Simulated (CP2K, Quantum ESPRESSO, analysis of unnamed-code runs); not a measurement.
## V_Cl in LiCl (Fm-3m): how far do the levels depend on the basis and the functional? (CP2K)

Question: at which Fermi levels does V_Cl in LiCl (Fm-3m) change its charge, and how much of the answer depends on the basis and the functional? The model is a cell of 64 host atoms with 1 Cl taken out.

Calculated with CP2K 2026.2; CP2K Gaussian and plane waves DFT, PBEsol, SR-DZVP basis, GTH potentials; charged supercells in a uniform background, point-charge correction with alignment at far sites; energies and band edges count from a defect-free reference that was run again at each level.

## Step 1: Starting point

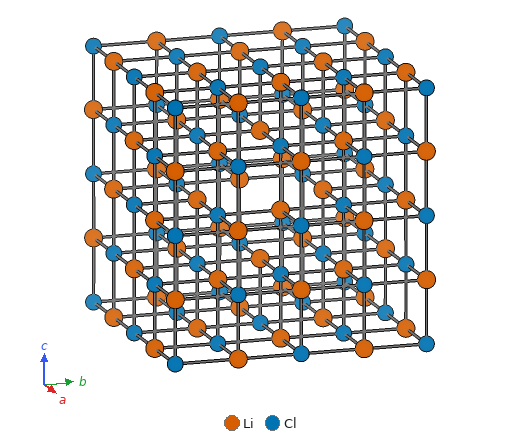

Start, viewed slightly off an axis; lithium orange, chlorine blue. Some periodic images of atoms are drawn too.

The cell holds 63 atoms: 32 Li and 31 Cl. Its edges and angles: a = 10.168 Å, b = 10.168 Å, c = 10.168 Å, α = 90.0°, β = 90.0°, γ = 90.0°. It derives from LiCl (space group Fm-3m). Nearest the centre at fractional (0.250, 0.500, 0.500): Li28 at 2.54 Å, Li19 at 2.54 Å, Li25 at 2.55 Å, Li27 at 2.55 Å, Li12 at 2.55 Å, Li56 at 2.55 Å, Cl16 at 3.60 Å, Cl30 at 3.60 Å.

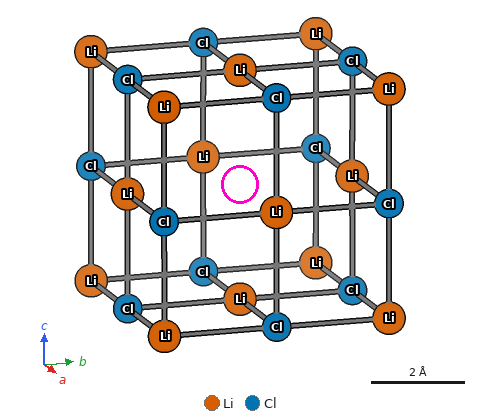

The atoms within 5 Å of the centre. A ring marks the centre wherever it is empty.

The host's dielectric constants go in as inputs: 3.07 for the electrons alone, 11.73 with the ions, from a response run on this crystal (DFPT, PBEsol, Quantum ESPRESSO) at that run's own cell.

The cell's shortest repeat is 10.2 Å.

The lattice is that of the generated start and is not relaxed at this level, so the cell is under some stress. The defect cells started from host positions that belonged to a slightly different cell and were relaxed from there (far atoms can keep part of that offset, which is not corrected); the defect-free reference was therefore run again, with its atoms relaxed in this cell from the symmetric sites after random displacements of about 0.02 Å, and all energies, band edges, site potentials and the largest displacements by state count from it. The distances above are those of the first positions.

## Step 2: Band edges

Levels are counted from the valence top, which comes from the defect-free supercell, zone centre alone; the energy of the host comes from the defect-free supercell at the defects' own k-points, so that the host's part of the sampling error cancels.

The reference run again (same program, basis, grids and k-point as the defect cells; input and log not shown here) gives a total energy of -19569.830 eV, 0.009 eV below the mismatched cell, a highest filled level at 0.682 eV and a lowest empty one at 6.890 eV on its own zero.

The gap at this level is 6.21 eV.

Test of the sampling: at the zone centre alone the host's energy lies 8 meV an atom above its value on a dense mesh of the primitive cell, both taken in plane waves, close enough for the relaxations.

## Step 3: Relaxing each charge state

Each state starts from the atoms near the defect displaced at random, so that no symmetry of the ideal site is imposed. An odd electron count needs spin polarisation, and the total moment is held fixed to keep the state apart from its neighbours in spin. Basis functions without a nucleus stand at the vacant site, for electrons that may collect there. Charge 0 is shown in full.

defect.inp

```
&GLOBAL
  PROJECT defect
  RUN_TYPE GEO_OPT
  PRINT_LEVEL LOW
&END GLOBAL
&FORCE_EVAL
  METHOD QS
  &DFT
    BASIS_SET_FILE_NAME BASIS_MOLOPT
    POTENTIAL_FILE_NAME GTH_POTENTIALS
    UKS T
    MULTIPLICITY 2
    &MGRID
      CUTOFF 500
      REL_CUTOFF 45
      NGRIDS 5
    &END MGRID
    &QS
      METHOD GPW
      EPS_DEFAULT 1.0E-10
      EXTRAPOLATION USE_PREV_P
    &END QS
    &SCF
      SCF_GUESS ATOMIC
      EPS_SCF 1.0E-5
      MAX_SCF 150
      ADDED_MOS 16 16
      CHOLESKY OFF
      EPS_EIGVAL 1.0E-7
      &DIAGONALIZATION ON
        ALGORITHM STANDARD
      &END DIAGONALIZATION
      &MIXING ON
        METHOD BROYDEN_MIXING
        ALPHA 0.2
        BETA 1.5
        NBUFFER 8
      &END MIXING
      &SMEAR ON
        METHOD FERMI_DIRAC
        ELECTRONIC_TEMPERATURE [K] 116.045
        FIXED_MAGNETIC_MOMENT 1
      &END SMEAR
    &END SCF
    &XC
      &XC_FUNCTIONAL
        &GGA_X_PBE_SOL
        &END GGA_X_PBE_SOL
        &GGA_C_PBE_SOL
        &END GGA_C_PBE_SOL
      &END XC_FUNCTIONAL
    &END XC
    &PRINT
      &KPOINTS ON
      &END KPOINTS
      &MULLIKEN ON
        &EACH
          QS_SCF 0
          GEO_OPT 0
          CELL_OPT 0
          MD 0
        &END EACH
        ADD_LAST NUMERIC
      &END MULLIKEN
      &MO ON
        ENERGIES T
        OCCUPATION_NUMBERS T
        &EACH
          QS_SCF 0
          GEO_OPT 0
          CELL_OPT 0
          MD 0
        &END EACH
        ADD_LAST NUMERIC
      &END MO
      &E_DENSITY_CUBE ON
        STRIDE 2 2 2
        &EACH
          QS_SCF 0
          GEO_OPT 0
          CELL_OPT 0
          MD 0
        &END EACH
        ADD_LAST NUMERIC
      &END E_DENSITY_CUBE
      &V_HARTREE_CUBE ON
        STRIDE 2 2 2
        &EACH
          QS_SCF 0
          GEO_OPT 0
          CELL_OPT 0
          MD 0
        &END EACH
        ADD_LAST NUMERIC
      &END V_HARTREE_CUBE
    &END PRINT
  &END DFT
  &SUBSYS
    &CELL
      A 10.1684892000 0.0000000000 0.0000000000
      B 0.0000000000 10.1684892000 0.0000000000
      C 0.0000000000 0.0000000000 10.1684892000
      PERIODIC XYZ
    &END CELL
    &COORD
      Li  -0.0102277375 -0.0077383156 -0.0096362375
      Li  -0.0367821611 2.5796033058 2.5279598657
      Li  2.5356662625 -0.0068243156 2.5382977625
      Li  2.5421792625 2.5387946844 -0.0153952375
      Cl  -0.0121537375 -0.0048553156 2.5373367625
      Cl  -0.0056787375 2.5427736844 -0.0104212375
      Cl  2.5374242625 -0.0098263156 -0.0085922375
      Cl  2.5057844585 2.5528418392 2.5703795284
      Li  -0.0105817375 -0.0153183156 5.0886337625
      Li  -0.0405458041 2.5642576122 7.6093044240
      Li  2.5339572625 -0.0116773156 7.6322627625
      Li  2.5406286287 2.5517592540 5.1328217865
      Cl  -0.0108247375 -0.0087563156 7.6360807625
      Cl  -0.0208446725 2.5739902246 5.1187498274
      Cl  2.5357502625 -0.0095753156 5.0854367625
      Cl  2.5519811661 2.4912415755 7.6172397969
      Li  -0.0073087375 5.0904656844 -0.0063182375
      Li  -0.0494130104 7.6003957397 2.5302642917
      Li  2.5862840281 5.0971167331 2.5334958433
      Li  2.5405082625 7.6344466844 -0.0073902375
      Cl  -0.0459884951 5.1192662042 2.5551443329
      Cl  -0.0066917375 7.6347656844 -0.0083462375
      Cl  2.5392412625 5.0904836844 -0.0083712375
      Cl  2.5124782592 7.6581278924 2.5752571641
      Li  -0.0279194041 5.1217141548 5.1061222988
      Li  -0.0367485092 7.6697994880 7.6490875660
      Li  2.5191846696 5.0445764677 7.6537968931
      Li  2.4945449369 7.6069449552 5.0992994070
      Cl  0.0052790109 5.1024985157 7.5935459339
      Cl  0.0234446378 7.6718072089 5.0782224212
      Cl  2.5709829826 7.6441412458 7.5980365306
      Li  5.0806142625 -0.0078313156 -0.0089772375
      Li  5.0765996020 2.5879959751 2.5145320221
      Li  7.6283982625 -0.0012783156 2.5379747625
      Li  7.6361452625 2.5456506844 -0.0117152375
      Cl  5.0864672625 -0.0059923156 2.5368717625
      Cl  5.0874382625 2.5416156844 -0.0140812375
      Cl  7.6330522625 -0.0075863156 -0.0106852375
      Cl  7.6341672625 2.5435446844 2.5371687625
      Li  5.0836542625 -0.0126103156 5.0860007625
      Li  5.0814161132 2.5835175818 7.6196857334
      Li  7.6275272625 -0.0091283156 7.6376177625
      Li  7.6470352625 2.5343456844 5.0854087625
      Cl  5.0835692625 -0.0109273156 7.6359517625
      Cl  5.0824697408 2.4861890542 5.0846667484
      Cl  7.6350942625 -0.0087613156 5.0861307625
      Cl  7.6388462625 2.5387186844 7.6349107625
      Li  5.0851152625 5.0924306844 -0.0041862375
      Li  5.1318707377 7.6488625113 2.5400318883
      Li  7.6356992625 5.0942986844 2.5416747625
      Li  7.6316322625 7.6414356844 -0.0068652375
      Cl  5.1387822822 5.0957641587 2.5382290671
      Cl  5.0857902625 7.6370236844 -0.0060942375
      Cl  7.6323872625 5.0941796844 -0.0055182375
      Cl  7.6351832625 7.6385236844 2.5382747625
      Li  5.0740020899 5.1116368513 5.0586818757
      Li  5.0875788610 7.5824181382 7.6347525759
      Li  7.6385542625 5.0882826844 7.6400667625
      Li  7.6336482625 7.6333366844 5.0828207625
      Cl  5.1162297982 5.0634728076 7.6725745720
      Cl  5.1316451354 7.6505252511 5.0784841406
      Cl  7.6381972625 5.0873366844 5.0902047625
      Cl  7.6350022625 7.6347256844 7.6331747625
      Clg 2.5385532625 5.0863426844 5.0882077625
    &END COORD
    &KIND Clg
      ELEMENT Cl
      BASIS_SET DZVP-MOLOPT-SR-GTH-q7
      GHOST T
    &END KIND
    &KIND Li
      BASIS_SET DZVP-MOLOPT-SR-GTH-q3
      POTENTIAL GTH-PBE-q3
    &END KIND
    &KIND Cl
      BASIS_SET DZVP-MOLOPT-SR-GTH-q7
      POTENTIAL GTH-PBE-q7
    &END KIND
    &PRINT
      &ATOMIC_COORDINATES ON
      &END ATOMIC_COORDINATES
      &CELL ON
      &END CELL
    &END PRINT
  &END SUBSYS
  &PRINT
    &FORCES ON
    &END FORCES
  &END PRINT
&END FORCE_EVAL
&MOTION
  &GEO_OPT
    OPTIMIZER BFGS
    MAX_ITER 80
    MAX_FORCE [eV*angstrom^-1] 0.04
    RMS_FORCE [eV*angstrom^-1] 0.04
    MAX_DR 5.0E-2
    RMS_DR 3.0E-2
  &END GEO_OPT
  &CONSTRAINT
    &FIXED_ATOMS
      LIST 64
    &END FIXED_ATOMS
  &END CONSTRAINT
  &PRINT
    &TRAJECTORY ON
    &END TRAJECTORY
    &CELL ON
    &END CELL
    &FORCES ON
    &END FORCES
    &RESTART OFF
    &END RESTART
    &RESTART_HISTORY OFF
    &END RESTART_HISTORY
  &END PRINT
&END MOTION
```

On the command line:

```sh
OMP_NUM_THREADS=1 cp2k.psmp -i defect.inp -o defect.out
```

Numbers of over 12 decimals in the logs are rounded to 6 here.

The program printed:

```text
CP2K| version string:                                       CP2K version 2026.2
 CP2K| Input file name                                                defect.inp

[...]
GLOBAL| Basis set file name                                        BASIS_MOLOPT
 GLOBAL| Potential file name                                      GTH_POTENTIALS
[...]
GLOBAL| Project name                                                     defect
 GLOBAL| Run type                                                        GEO_OPT
[...]
GLOBAL| Total number of message passing processes                             1
 GLOBAL| Number of threads for this process                                    1
[...]
CELL| Volume [angstrom^3]:                                          1051.403201
 CELL| Vector a [angstrom]:      10.168     0.000     0.000   |a| =    10.168489
 CELL| Vector b [angstrom]:       0.000    10.168     0.000   |b| =    10.168489
 CELL| Vector c [angstrom]:       0.000     0.000    10.168   |c| =    10.168489
 CELL| Angle (b,c), alpha [degree]:                                    90.000000
 CELL| Angle (a,c), beta  [degree]:                                    90.000000
 CELL| Angle (a,b), gamma [degree]:                                    90.000000
 CELL| Numerically orthorhombic:                                             YES
 CELL| Periodicity                                                           XYZ

[...]
TOTAL NUMBERS AND MAXIMUM NUMBERS

  Total number of            - Atomic kinds:                                   3
                             - Atoms:                                         64
                             - Shell sets:                                    64
                             - Shells:                                       288
                             - Primitive Cartesian functions:                288
                             - Cartesian basis functions:                    640
                             - Spherical basis functions:                    608

  Maximum angular momentum of- Orbital basis functions:                        2
                             - Local part of the GTH pseudopotential:          6
                             - Non-local part of the GTH pseudopotential:      2

 MODULE QUICKSTEP: ATOMIC COORDINATES IN ANGSTROM

   Atom Kind Element         X             Y             Z       Z(eff)     Mass
[... as in the input ...]

 SCF PARAMETERS         Density guess:                                    ATOMIC
                        --------------------------------------------------------
                        max_scf:                                             150
                        max_scf_history:                                       0
                        max_diis:                                              4
                        --------------------------------------------------------
                        eps_scf:                                        1.00E-05
                        eps_scf_history:                                0.00E+00
                        eps_diis:                                       1.00E-01
                        eps_eigval:                                     1.00E-07
                        --------------------------------------------------------
                        level_shift [a.u.]:                             0.000000
                        added MOs                                        16   16
                        --------------------------------------------------------
                        Mixing method:                            BROYDEN_MIXING
                                                charge density mixing in g-space
                        --------------------------------------------------------
                        Smear method:                                FERMI_DIRAC
                        Electronic temperature [K]:                        116.0
                        Electronic temperature [a.u.]:                  3.67E-04
                        Accuracy threshold:                             1.00E-10
                        Fixed magnetic moment set to:                        1.0
                        --------------------------------------------------------
                        No outer SCF

 BFGS| Use rational function optimization for step estimation:                NO
 BFGS| Use model Hessian for initial guess:                                  YES
 BFGS| Restart Hessian:                                                       NO
 BFGS| Trust radius:                                                       0.472

[...]
***                     STARTING GEOMETRY OPTIMIZATION                      ***
 ***                                   BFGS                                  ***
[...]
Extrapolation method: initial_guess

 Spin 1

 Number of electrons:                                                        157
 Number of occupied orbitals:                                                157
 Number of molecular orbitals:                                               173

 Spin 2

 Number of electrons:                                                        156
 Number of occupied orbitals:                                                156
[...]
***                    GEOMETRY OPTIMIZATION COMPLETED                      ***
[...]
write_final_structure: Optimization converged, writing XYZ file gladly:
  defect-FINAL-1_3.xyz

 write_final_structure: Optimization converged, writing CIF file gladly:
  defect-FINAL-1_3.cif

 write_final_structure: Done!

                    Reevaluating energy at the minimum

 Extrapolation method: previous_p

 Spin 1

 Number of electrons:                                                        157
 Number of occupied orbitals:                                                157
 Number of molecular orbitals:                                               173

 Spin 2

 Number of electrons:                                                        156
 Number of occupied orbitals:                                                156
 Number of molecular orbitals:                                               172

 Number of orbital functions:                                                608
 Number of independent orbital functions:                                    608

 SCF WAVEFUNCTION OPTIMIZATION

  Step     Update method    Convergence         Total energy    Change
  ------------------------------------------------------------------------------
     1 Broy./Diag. 0.20E+00     0.00001580      -704.0864695034 -7.04E+02
     2 Broy./Diag. 0.20E+00     0.00000062      -704.0864696662 -1.63E-07

  *** SCF run converged in     2 steps ***

  Electronic density on regular grids:       -312.9999999998        0.0000000002
  Core density on regular grids:              312.9999999644       -0.0000000356
  Total charge density on r-space grids:       -0.0000000354
  Total charge density g-space grids:          -0.0000000354

  Overlap energy of the core charge distribution:               4e-14
  Self energy of the core charge distribution:              -1248.235052
  Core Hamiltonian energy:                                    251.355908
  Hartree energy:                                             440.441133
  Exchange-correlation energy:                               -147.648458
  Electronic entropic energy:                                  -0.000000
  Fermi energy:                                                 0.221555

  Total energy:                                              -704.086470
  Total energy (extrapolated to T->0):                       -704.086470

 MO| ALPHA EIGENVALUES AND OCCUPATION NUMBERS
 MO|
 MO|  Index      Eigenvalue [a.u.]        Eigenvalue [eV]             Occupation
 [... lower levels ...]
 MO|    148               0.008449               0.229899               1.000000
 MO|    149               0.008664               0.235748               1.000000
 MO|    150               0.008683               0.236281               1.000000
 MO|    151               0.008711               0.237031               1.000000
 MO|    152               0.008742               0.237868               1.000000
 MO|    153               0.008755               0.238248               1.000000
 MO|    154               0.017834               0.485301               1.000000
 MO|    155               0.017882               0.486604               1.000000
 MO|    156               0.017910               0.487364               1.000000
 MO|    157               0.171003               4.653221               1.000000
[...]
MO| Sum:                                                             157.000000
 MO| E(Fermi):            0.241915 a.u.          6.582832 eV
 MO| Band gap:            0.082629 a.u.          2.248458 eV

 MO| BETA EIGENVALUES AND OCCUPATION NUMBERS
 MO|
 MO|  Index      Eigenvalue [a.u.]        Eigenvalue [eV]             Occupation
 [... lower levels ...]
[...]
MO|    168               0.307977               8.380475               0.000000
 MO|    169               0.328409               8.936459               0.000000
 MO|    170               0.328598               8.941595               0.000000
 MO|    171               0.328704               8.944501               0.000000
 MO|    172               0.329203               8.958081               0.000000
 MO| Sum:                                                             156.000000
 MO| E(Fermi):            0.201195 a.u.          5.474792 eV
 MO| Band gap:            0.194885 a.u.          5.303080 eV

  Integrated spin density:                                          1.0000000000
  Integrated absolute spin density:                                 1.0145400733

 The sum of alpha and beta density is written in Cube    file format to the file:

 defect-ELECTRON_DENSITY-1_3.cube

 The spin density is written in Cube    file format to the file:

 defect-SPIN_DENSITY-1_3.cube

 !-----------------------------------------------------------------------------!
                     Mulliken Population Analysis

 #  Atom  Element  Kind  Atomic population (alpha,beta) Net charge  Spin moment
       1     Li       1         1.291354     1.275722     0.432924     0.015632
       2     Li       1         1.253080     1.281105     0.465815    -0.028025
       3     Li       1         1.266697     1.270836     0.462467    -0.004139
       4     Li       1         1.269928     1.273021     0.457050    -0.003093
       5     Cl       2         3.724698     3.725058    -0.449755    -0.000360
       6     Cl       2         3.724330     3.724694    -0.449024    -0.000364
       7     Cl       2         3.722763     3.724488    -0.447250    -0.001725
       8     Cl       2         3.722726     3.723349    -0.446074    -0.000623
       9     Li       1         1.268928     1.273127     0.457945    -0.004199
      10     Li       1         1.253177     1.281705     0.465118    -0.028528
[...]
60     Cl       2         3.722477     3.723096    -0.445573    -0.000618
      61     Cl       2         3.722653     3.723357    -0.446010    -0.000704
      62     Cl       2         3.724240     3.724512    -0.448752    -0.000272
      63     Cl       2         3.724143     3.724506    -0.448650    -0.000363
      64     Cl       3         0.073192    -0.016293    -0.056898     0.089485
 # Total charge and spin      157.000000   156.000000    -0.000000     1.000000

 !-----------------------------------------------------------------------------!

 ENERGY| Total FORCE_EVAL ( QS ) energy [hartree]           -704.086470
```

Wall time 13 min (1 thread of Arm Neoverse V2, shared host); peak memory 3.3 GiB.

The steps and moves of this run count from the displaced start.

[end of part 1 of 2]

[Logs are printed without paths, hosts, clocks, repeated set-up lines and the standing remarks that a program may print on its own settings, such as how far it seeks lower states.]

[Hosts, paths, dates, database ids (printed as entryN), source tags and the programs' standing remarks are cut or masked in the printed files.]

[For some hosts the program warned that the k-mesh of the response run may be too coarse for force constants and the static dielectric constant; such warnings are not shown here.]

[Charge tables in the logs are Mulliken or Hirshfeld populations, whose sizes and signs can differ; where basis functions stand at a vacancy, SIESTA counts their charge against the missing atom's valence.]

[In relaxation paths of CP2K, step 0 can be the structure after the first move, since the trajectory file begins there, and the last row can be the final structure solved once more.]

[This study's Quantum ESPRESSO runs used version 7.5.]
